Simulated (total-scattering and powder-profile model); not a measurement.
# How far must one measure? G(r) of CaZn₃ and the range of Q

CaZn₃ in the cubic space group Fm3̄m; a = 6.712 Å (computed by DFT). G(r) was computed from the structure for neutrons, with the data cut at Q = 12 and 35 Å⁻¹.

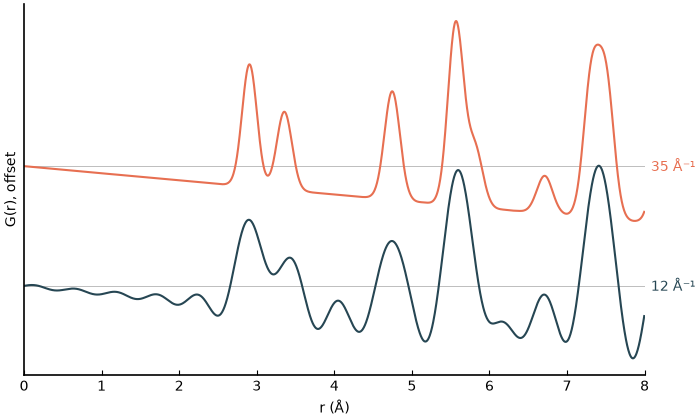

Two distances can be told apart only if they differ by about π/Q_max, which is 0.26 Å at 12 Å⁻¹ and 0.09 Å at 35 Å⁻¹. Thermal motion sets another limit: the pairs at the first distance alone give a peak about 0.23 Å wide, however far the data go. The cut also leaves ripples around every peak, with a period of about 2π/Q_max, 0.52 Å in the lowest curve. They are no distances, though they look like small peaks. Whether CaZn₃ takes this structure at room conditions isn't tested here.
